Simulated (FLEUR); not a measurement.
# Collinear magnetic orders of NaMnCl3 with FLEUR, part 2 of 2

Does NaMnCl3 prefer parallel or opposed moments?

FLEUR MaX-R8.1; PBE with U = 4 eV on Mn d; all-electron FLAPW, Dirac cores, scalar-relativistic bands.

So far. Step 2 (Start 1: ferro ++): After 18 cycles the largest moment stands at 4.76 μB.

## 3. Start 2: antiferro +-

An opposed order shows whether neighbours prefer unlike signs.

The input, inp.xml:

```
<?xml version="1.0" encoding="UTF-8" standalone="no"?>
<fleurInput fleurInputVersion="0.39">
   <comment>
      NaMnCl3
   </comment>
   <calculationSetup>
      <cutoffs Kmax="4.1" Gmax="12.3" GmaxXC="12.3" numbands="0"/>
      <scfLoop itmax="120" minDistance="0.0001" maxIterBroyd="15" imix="Anderson" alpha="0.05" precondParam="0.0" spinf="2.0" sdNocoIR="T"/>
      <coreElectrons ctail="T" frcor="F" kcrel="0" coretail_lmax="0"/>
      <xcFunctional name="pbe" relativisticCorrections="F"/>
      <magnetism jspins="2"/>
      <soc l_soc="F" theta="0.0" phi="0.0" spav="F"/>
      <expertModes spex="0" secvar="F"/>
      <geometryOptimization l_f="F" forcealpha="1.0" forcemix="BFGS" epsdisp="0.00001" epsforce="0.00001"/>
      <ldaU l_linMix="F" mixParam="0.05" spinf="1.0"/>
   </calculationSetup>
   <cell>
      <bzIntegration valenceElectrons="90.0" mode="hist" fermiSmearingEnergy="0.00183747">
         <kPointListSelection listName="default-1"/>
         <xi:include xmlns:xi="http://www.w3.org/2001/XInclude" href="kpts.xml"> </xi:include>
      </bzIntegration>
      <xi:include xmlns:xi="http://www.w3.org/2001/XInclude" href="sym.xml"> </xi:include>
      <bulkLattice scale="1.0">
         <bravaisMatrix>
            <row-1>    6.2275924436004022     3.5955021737185451    11.7333095076413993</row-1>
            <row-2>   -6.2275924436004022     3.5955021737185451    11.7333095076413993</row-2>
            <row-3>    0.0000000000000000    -7.1910043474181924    11.7333095076413993</row-3>
         </bravaisMatrix>
      </bulkLattice>
   </cell>
   <atomSpecies>
      <species name="Sodium (Na)" element="Na" atomicNumber="11">
         <mtSphere radius="2.8" gridPoints="925" logIncrement="0.012"/>
         <atomicCutoffs lmax="10" lnonsphr="8"/>
         <electronConfig flipSpins="F">
            <coreConfig>(1s1/2)</coreConfig>
            <valenceConfig>(2s1/2) (2p1/2) (2p3/2) (3s1/2)</valenceConfig>
            <stateOccupation state="(3s1/2)" spinUp="0.500000" spinDown="0.500000"/>
         </electronConfig>
         <energyParameters s="3" p="3" d="3" f="4"/>
         <lo type="SCLO" l="0" n="2" eDeriv="0"/>
         <lo type="SCLO" l="1" n="2" eDeriv="0"/>
      </species>
      <species name="Manganese 4.501" element="Mn" atomicNumber="25">
         <mtSphere radius="2.8" gridPoints="925" logIncrement="0.013"/>
         <atomicCutoffs lmax="10" lnonsphr="8"/>
         <electronConfig flipSpins="F">
            <coreConfig>(1s1/2) (2s1/2) (2p1/2) (2p3/2)</coreConfig>
            <valenceConfig>(3s1/2) (3p1/2) (3p3/2) (4s1/2) (3d3/2) (3d5/2)</valenceConfig>
            <stateOccupation state="(3d3/2)" spinUp="1.7505" spinDown="0.2495"/>
            <stateOccupation state="(3d5/2)" spinUp="3.0" spinDown="0.0"/>
         </electronConfig>
         <energyParameters s="4" p="4" d="3" f="4"/>
         <ldaU l="2" U="4.0" J="0.0" l_amf="F"/>
         <lo type="SCLO" l="0" n="3" eDeriv="0"/>
         <lo type="SCLO" l="1" n="3" eDeriv="0"/>
      </species>
      <species name="Manganese -4.501" element="Mn" atomicNumber="25">
         <mtSphere radius="2.8" gridPoints="925" logIncrement="0.013"/>
         <atomicCutoffs lmax="10" lnonsphr="8"/>
         <electronConfig flipSpins="F">
            <coreConfig>(1s1/2) (2s1/2) (2p1/2) (2p3/2)</coreConfig>
            <valenceConfig>(3s1/2) (3p1/2) (3p3/2) (4s1/2) (3d3/2) (3d5/2)</valenceConfig>
            <stateOccupation state="(3d3/2)" spinUp="0.2495" spinDown="1.7505"/>
            <stateOccupation state="(3d5/2)" spinUp="0.0" spinDown="3.0"/>
         </electronConfig>
         <energyParameters s="4" p="4" d="3" f="4"/>
         <ldaU l="2" U="4.0" J="0.0" l_amf="F"/>
         <lo type="SCLO" l="0" n="3" eDeriv="0"/>
         <lo type="SCLO" l="1" n="3" eDeriv="0"/>
      </species>
      <species name="Chlorine (Cl)" element="Cl" atomicNumber="17">
         <mtSphere radius="1.83" gridPoints="605" logIncrement="0.019"/>
         <atomicCutoffs lmax="8" lnonsphr="6"/>
         <electronConfig flipSpins="F">
            <coreConfig>(1s1/2) (2s1/2) (2p1/2) (2p3/2)</coreConfig>
            <valenceConfig>(3s1/2) (3p1/2) (3p3/2)</valenceConfig>
            <stateOccupation state="(3p1/2)" spinUp="0.833333" spinDown="0.833333"/>
            <stateOccupation state="(3p3/2)" spinUp="1.666667" spinDown="1.666667"/>
         </electronConfig>
         <energyParameters s="3" p="3" d="3" f="4"/>
      </species>
   </atomSpecies>
   <atomGroups>
      <atomGroup species="Sodium (Na)">
         <relPos label="                   1">.1449000000 .1449000000 .1449000000</relPos>
         <force calculate="T" relaxXYZ="TTT"/>
      </atomGroup>
      <atomGroup species="Sodium (Na)">
         <relPos label="                   2">-.1449000000 -.1449000000 -.1449000000</relPos>
         <force calculate="T" relaxXYZ="TTT"/>
      </atomGroup>
      <atomGroup species="Manganese 4.501">
         <relPos label="                   3">.3407000000 .3407000000 .3407000000</relPos>
         <force calculate="T" relaxXYZ="TTT"/>
      </atomGroup>
      <atomGroup species="Manganese -4.501">
         <relPos label="                   4">-.3407000000 -.3407000000 -.3407000000</relPos>
         <force calculate="T" relaxXYZ="TTT"/>
      </atomGroup>
      <atomGroup species="Chlorine (Cl)">
         <relPos label="                   5">.4490000000 -.2831000000 .0672000000</relPos>
         <relPos label="                   6">.0672000000 .4490000000 -.2831000000</relPos>
         <relPos label="                   7">-.2831000000 .0672000000 .4490000000</relPos>
         <force calculate="T" relaxXYZ="TTT"/>
      </atomGroup>
      <atomGroup species="Chlorine (Cl)">
         <relPos label="                   8">-.4490000000 .2831000000 -.0672000000</relPos>
         <relPos label="                   9">-.0672000000 -.4490000000 .2831000000</relPos>
         <relPos label="                  10">.2831000000 -.0672000000 -.4490000000</relPos>
         <force calculate="T" relaxXYZ="TTT"/>
      </atomGroup>
   </atomGroups>
   <output dos="F" band="F" slice="F">
      <bandDOS minEnergy="-.5*Htr" maxEnergy="0.5*Htr" sigma="0.015" storeEVData="T"/>
      <plotting iplot="0" polar="F">
         <plot TwoD="T" vec1="  1.0  0.0  0.0" vec2="  0.0  1.0  0.0" vec3="  0.0  0.0  1.0" zero="  0.0  0.0  0.0" file="plot"/>
      </plotting>
      <moessbauerParams electricFieldGradient="F" isomerShift="F" coreHyperfine="F" valenceHyperfine="F"/>
   </output>
</fleurInput>
```

The input, crystal.txt:

```
NaMnCl3
&input film=F cartesian=F /
3.29549999999  1.90265781211  6.20900000000
-3.29549999999  1.90265781211  6.20900000000
0.00000000000  -3.80531562421  6.20900000000
1.8897261246
1.0 1.0 1.0

10
11 0.14490000000  0.14490000000  0.14490000000
11 0.85510000000  0.85510000000  0.85510000000
25 0.34070000000  0.34070000000  0.34070000000 : 4.501
25 0.65930000000  0.65930000000  0.65930000000 : -4.501
17 0.44900000000  0.71690000000  0.06720000000
17 0.06720000000  0.44900000000  0.71690000000
17 0.71690000000  0.06720000000  0.44900000000
17 0.55100000000  0.28310000000  0.93280000000
17 0.93280000000  0.55100000000  0.28310000000
17 0.28310000000  0.93280000000  0.55100000000

&kpt div1=4 div2=4 div3=4 gamma=T /
```

Started as:

```
$ OMP_NUM_THREADS=1 inpgen -f crystal.txt > inpgen.log  # inp.xml is then edited as shown
$ OMP_NUM_THREADS=1 mpirun -n 4 fleur_MPI > fleur.log
```

The log of the run:

```text
[banner, memory and clock lines left out]
Welcome to FLEUR        (www.flapw.de)
      MaX-Release 8.1          (www.max-centre.eu)

 ========== k-point set info ==========
 Selected k-point list: default-1
 k-point list type: mesh
 0 x 0 x 0
 Number of k points: 16

 ------------Calculation Setup---------------------------
 Number of PE/node        :            4
 Number of OMP-threads    :            1
 k-points in parallel     :            4
 pe's per k-point         :            1
 No of k-point loops      :            4
 Eigenvalue solver        :       lapack
 Number of basis functions:         1906
 Approximate size of matrices (H+S) per k-point:         0.108 GB
 no density matrix found ... skipping LDA+U
 Reset of history
 Iteration:     1   Distance:       5.61572381 me/bohr^3
 Iteration:     2   Distance:       5.32988043 me/bohr^3
 Iteration:     3   Distance:       4.91675205 me/bohr^3
 Iteration:     4   Distance:       2.53708098 me/bohr^3
 Iteration:     5   Distance:       0.94335517 me/bohr^3
 Iteration:     6   Distance:       0.83093964 me/bohr^3
 Iteration:     7   Distance:       0.21984788 me/bohr^3
 Iteration:     8   Distance:       0.15880648 me/bohr^3
 Iteration:     9   Distance:       0.05356287 me/bohr^3
 Iteration:    10   Distance:       0.02097625 me/bohr^3
 Iteration:    11   Distance:       0.01468706 me/bohr^3
 Iteration:    12   Distance:       0.00340600 me/bohr^3
 Iteration:    13   Distance:       0.00295695 me/bohr^3
 Iteration:    14   Distance:       0.00087969 me/bohr^3
 Iteration:    15   Distance:       0.00026488 me/bohr^3
 Iteration:    16   Distance:       0.00021583 me/bohr^3
 Iteration:    17   Distance:       0.00019415 me/bohr^3
 Iteration:    18   Distance:       0.00009568 me/bohr^3

 ********************************************************************
 Run finished successfully
 Stop message:
   all done
 ********************************************************************

--- out.xml (last complete iteration) ---
<iteration numberForCurrentRun="   18" overallNumber="   18">
         [... left out ...]
         <bandgap value="4.5900470063" units="eV"/>
         <sumValenceSingleParticleEnergies value="-54.1071108922" units="Htr"/>
         <FermiEnergy value="0.0411256327" units="Htr"/>
         <valenceDensity>
            <mtCharges spin="1">
               <mtCharge atomType="1" total="4.1917893" s="1.0590621" p="3.0690538" d="0.0439284" f="0.0138363"/>
               <mtCharge atomType="2" total="4.1943390" s="1.0600127" p="3.0701853" d="0.0443838" f="0.0138647"/>
               <mtCharge atomType="3" total="9.4869170" s="1.2072534" p="3.2517843" d="4.9647502" f="0.0447402"/>
               <mtCharge atomType="4" total="4.7358386" s="1.1661867" p="3.2179690" d="0.2860605" f="0.0456981"/>
               <mtCharge atomType="5" total="2.2404443" s="0.7107121" p="1.5255665" d="0.0038077" f="0.0003017"/>
               <mtCharge atomType="6" total="2.2398301" s="0.7106212" p="1.5256011" d="0.0033050" f="0.0002588"/>
            </mtCharges>
            <mtCharges spin="2">
               <mtCharge atomType="1" total="4.1943218" s="1.0600017" p="3.0701769" d="0.0443835" f="0.0138660"/>
               <mtCharge atomType="2" total="4.1918027" s="1.0590715" p="3.0690606" d="0.0439281" f="0.0138349"/>
               <mtCharge atomType="3" total="4.7358499" s="1.1661842" p="3.2179689" d="0.2860722" f="0.0457011"/>
               <mtCharge atomType="4" total="9.4869161" s="1.2072521" p="3.2517842" d="4.9647508" f="0.0447404"/>
               <mtCharge atomType="5" total="2.2398304" s="0.7106205" p="1.5256022" d="0.0033050" f="0.0002588"/>
               <mtCharge atomType="6" total="2.2404436" s="0.7107130" p="1.5255649" d="0.0038077" f="0.0003017"/>
            </mtCharges>
            <spinDependentCharge spin="1" total="45.0000000" interstitial="8.9502929" mtSpheres="36.0497071"/>
            <spinDependentCharge spin="2" total="45.0000000" interstitial="8.9502876" mtSpheres="36.0497124"/>
            <totalCharge value="90.0000000000"/>
         </valenceDensity>
         [... left out ...]
         <magneticMomentsInMTSpheres units="muBohr">
            <globalMagMoment atomType="1" vec="0.00000   0.00000  -0.00253"/>
            <localMagMoment atomType="1" vec="0.00000   0.00000  -0.00253"/>
            <globalMagMoment atomType="2" vec="0.00000   0.00000   0.00254"/>
            <localMagMoment atomType="2" vec="0.00000   0.00000   0.00254"/>
            <globalMagMoment atomType="3" vec="0.00000   0.00000   4.75107"/>
            <localMagMoment atomType="3" vec="0.00000   0.00000   4.75107"/>
            <globalMagMoment atomType="4" vec="0.00000   0.00000  -4.75108"/>
            <localMagMoment atomType="4" vec="0.00000   0.00000  -4.75108"/>
            <globalMagMoment atomType="5" vec="0.00000   0.00000   0.00061"/>
            <localMagMoment atomType="5" vec="0.00000   0.00000   0.00061"/>
            <globalMagMoment atomType="6" vec="0.00000   0.00000  -0.00061"/>
            <localMagMoment atomType="6" vec="0.00000   0.00000  -0.00061"/>
         </magneticMomentsInMTSpheres>
         [... left out ...]
         <totalEnergy value="    -5411.6389903544" units="Htr">
            <sumOfEigenvalues value="    -3086.9095386327">
               <coreElectrons value="-3032.8024277406"/>
               <valenceElectrons value="-54.1071108922"/>
            </sumOfEigenvalues>
            <densityCoulombPotentialIntegral value="-8149.7230193453"/>
            <densityEffectivePotentialIntegral value="-8541.7269328546"/>
            <chargeDenXCDenIntegral value="-302.8998116762"/>
            <FockExchangeEnergyValence value="0.0000000000"/>
            <FockExchangeEnergyCore value="0.0000000000"/>
         [... left out ...]
            <dftUCorrection value="-0.7288287032"/>
            <tkbTimesEntropy value="0.0000000000"/>
            <freeEnergy value="-5411.6389903544"/>
            <extrapolationTo0K value="-5411.6389903544"/>
         </totalEnergy>
         [... left out ...]
         <ldaUDensityMatrixConvergence>
            <distance spin="1" distance="0.000006"/>
            <distance spin="2" distance="0.000005"/>
         </ldaUDensityMatrixConvergence>
         <densityConvergence units="me/bohr^3">
            <chargeDensity spin="1" distance="0.0000611286"/>
            <chargeDensity spin="2" distance="0.0000556516"/>
            <overallChargeDensity distance="0.0000671749"/>
            <spinDensity distance="0.0000956825"/>
         </densityConvergence>
      </iteration>
```

Elapsed: 17 min, on 4 MPI ranks of Arm Neoverse V1, shared host; peak memory 1.4 GiB.

Spin moment in the muffin-tin sphere by atom:

| atom | spin moment in the muffin-tin sphere (μB) |
| --- | --- |
| Na1 | 0.00 |
| Na2 | 0.00 |
| Mn3 | 4.75 |
| Mn4 | -4.75 |
| Cl5 | 0.00 |
| Cl6 | 0.00 |
| Cl7 | 0.00 |
| Cl8 | 0.00 |
| Cl9 | 0.00 |
| Cl10 | 0.00 |

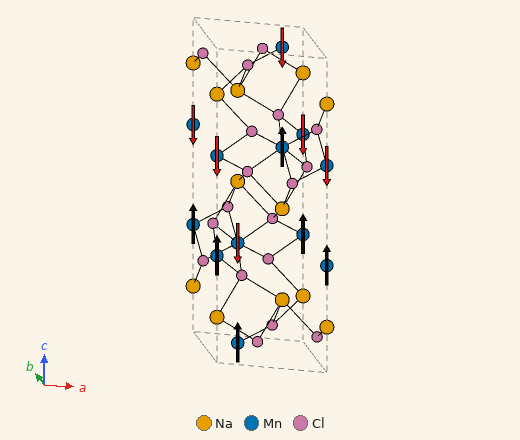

Spin moment in the muffin-tin sphere as arrows, the longest 4.75 μB. Up and down stand for the sign. Arrows give size and sign along the axis of quantisation, drawn up and down the page. The two directions have two colours. Bonds to atoms that aren't drawn are left out. Some periodic images of atoms are drawn too.

Numbers from this step:

```
free energy                                                       : -147258.1988 eV
program's band gap on this mesh (in a metal only a level spacing) : 4.590 eV
magnetization                                                     : 0 μB
final state                                                       : antiferromagnetic
```

It lies 1.09 meV a seeded atom over the first start, and its largest moment is 4.75 μB against 4.76 μB.

## 4. Run 3 (no spin polarisation)

A spinless run shows what the cell costs with no moments; under a U that can hold a penalty on part-filled orbitals beside the lost exchange.

Edit inp.xml of step 3 so:

```diff
@@ -10,3 +10,3 @@
       <xcFunctional name="pbe" relativisticCorrections="F"/>
-      <magnetism jspins="2"/>
+      <magnetism jspins="1"/>
       <soc l_soc="F" theta="0.0" phi="0.0" spav="F"/>
@@ -43,3 +43,3 @@
       </species>
-      <species name="Manganese 4.501" element="Mn" atomicNumber="25">
+      <species name="Manganese (Mn)" element="Mn" atomicNumber="25">
          <mtSphere radius="2.8" gridPoints="925" logIncrement="0.013"/>
@@ -49,18 +49,4 @@
             <valenceConfig>(3s1/2) (3p1/2) (3p3/2) (4s1/2) (3d3/2) (3d5/2)</valenceConfig>
-            <stateOccupation state="(3d3/2)" spinUp="1.7505" spinDown="0.2495"/>
-            <stateOccupation state="(3d5/2)" spinUp="3.0" spinDown="0.0"/>
-         </electronConfig>
-         <energyParameters s="4" p="4" d="3" f="4"/>
-         <ldaU l="2" U="4.0" J="0.0" l_amf="F"/>
-         <lo type="SCLO" l="0" n="3" eDeriv="0"/>
-         <lo type="SCLO" l="1" n="3" eDeriv="0"/>
-      </species>
-      <species name="Manganese -4.501" element="Mn" atomicNumber="25">
-         <mtSphere radius="2.8" gridPoints="925" logIncrement="0.013"/>
-         <atomicCutoffs lmax="10" lnonsphr="8"/>
-         <electronConfig flipSpins="F">
-            <coreConfig>(1s1/2) (2s1/2) (2p1/2) (2p3/2)</coreConfig>
-            <valenceConfig>(3s1/2) (3p1/2) (3p3/2) (4s1/2) (3d3/2) (3d5/2)</valenceConfig>
-            <stateOccupation state="(3d3/2)" spinUp="0.2495" spinDown="1.7505"/>
-            <stateOccupation state="(3d5/2)" spinUp="0.0" spinDown="3.0"/>
+            <stateOccupation state="(3d3/2)" spinUp="1.000000" spinDown="1.000000"/>
+            <stateOccupation state="(3d5/2)" spinUp="1.500000" spinDown="1.500000"/>
          </electronConfig>
@@ -86,5 +72,2 @@
          <relPos label="                   1">.1449000000 .1449000000 .1449000000</relPos>
-         <force calculate="T" relaxXYZ="TTT"/>
-      </atomGroup>
-      <atomGroup species="Sodium (Na)">
          <relPos label="                   2">-.1449000000 -.1449000000 -.1449000000</relPos>
@@ -92,7 +75,4 @@
       </atomGroup>
-      <atomGroup species="Manganese 4.501">
+      <atomGroup species="Manganese (Mn)">
          <relPos label="                   3">.3407000000 .3407000000 .3407000000</relPos>
-         <force calculate="T" relaxXYZ="TTT"/>
-      </atomGroup>
-      <atomGroup species="Manganese -4.501">
          <relPos label="                   4">-.3407000000 -.3407000000 -.3407000000</relPos>
@@ -104,5 +84,2 @@
          <relPos label="                   7">-.2831000000 .0672000000 .4490000000</relPos>
-         <force calculate="T" relaxXYZ="TTT"/>
-      </atomGroup>
-      <atomGroup species="Chlorine (Cl)">
          <relPos label="                   8">-.4490000000 .2831000000 -.0672000000</relPos>
```

Edit crystal.txt of step 3 so:

```diff
@@ -11,4 +11,4 @@
 11 0.85510000000  0.85510000000  0.85510000000
-25 0.34070000000  0.34070000000  0.34070000000 : 4.501
-25 0.65930000000  0.65930000000  0.65930000000 : -4.501
+25 0.34070000000  0.34070000000  0.34070000000
+25 0.65930000000  0.65930000000  0.65930000000
 17 0.44900000000  0.71690000000  0.06720000000
```

The log of the run:

```text
[banner, memory and clock lines left out]
Welcome to FLEUR        (www.flapw.de)
      MaX-Release 8.1          (www.max-centre.eu)

 ========== k-point set info ==========
 Selected k-point list: default-1
 k-point list type: mesh
 0 x 0 x 0
 Number of k points: 16

 [... set-up left out ...]
 no density matrix found ... skipping LDA+U
 Reset of history
 Iteration:     1   Distance:      16.75115528 me/bohr^3
 Iteration:     2   Distance:      18.12717382 me/bohr^3
 Iteration:     3   Distance:      17.16329884 me/bohr^3
 Iteration:     4   Distance:       6.18139645 me/bohr^3
[...]
<sumOfEigenvalues value="    -3086.8107184900">
               <coreElectrons value="-3033.6265918756"/>
               <valenceElectrons value="-53.1841266144"/>
            </sumOfEigenvalues>
         [... left out ...]
            <freeEnergy value="-5411.2533394611"/>
            <extrapolationTo0K value="-5411.2496834388"/>
         </totalEnergy>
         [... left out ...]
         <ldaUDensityMatrixConvergence>
            <distance spin="1" distance="0.000010"/>
         </ldaUDensityMatrixConvergence>
         <densityConvergence units="me/bohr^3">
            <chargeDensity spin="1" distance="0.0000702697"/>
         </densityConvergence>
      </iteration>
```

Elapsed: 6.9 min, on 4 MPI ranks; peak memory 0.85 GiB; 28 min of CPU time.

This step gave:

| Property | Result |
| --- | --- |
| free energy | -147247.7047 eV |
| program's band gap on this mesh (in a metal only a level spacing) | 0.001044 eV |
| final state | non-magnetic (no spin polarisation) |

It lies 5248 meV a seeded atom over the first start.

## 5. The states side by side

Free energies are divided by the number of seeded atoms.

Orders:

```csv
start,final state,typed order kept,energy over the lowest (meV a seeded atom),largest sphere moment (μB),net moment (μB a primitive cell),mesh matched,CPU time (s)
ferro ++,ferromagnetic,yes,0,4.761,10,yes,1535
antiferro +-,antiferromagnetic,yes,1.091,4.751,0,yes,4174
no spin polarisation,non-magnetic,-,5248,0,0,yes,1651
```

## 6. Summary of results

| Item | Value |
| --- | --- |
| lowest state found | ferromagnetic (typed ferro ++) |
| largest site spin moment | 4.76 μB |
| next finished state | antiferromagnetic, 1.09 meV a seeded atom higher |
| spinless run over the lowest (under a U no clean measure of the moments) | 5248 meV a seeded atom |

In words: The lowest state found is ferromagnetic, reached from the start ferro ++, with moments up to 4.76 μB. The two lowest states lie so close that the mesh, the functional or spin–orbit coupling could swap them. Under a U a spinless run can be left with part-filled orbitals, which the U penalises, or fall into a low-spin state, so its energy is no clean measure of what the moments gain. This is the lowest of 3 finished starts, no proof of the ground state.

[Logs and program files are shortened in this print: banners, set-up blocks, solver, clock and traceback lines can be left out without a mark of their own.]

[Logs are printed without paths, hosts, clocks, repeated set-up lines and the standing remarks that a program may print on its own settings, such as how far it seeks lower states.]

[Hosts, paths, dates, database ids (printed as entryN), source tags and the programs' standing remarks are cut or masked in the printed files.]

[Where a cell is said to come from a database of computed structures, the database is the Materials Project.]
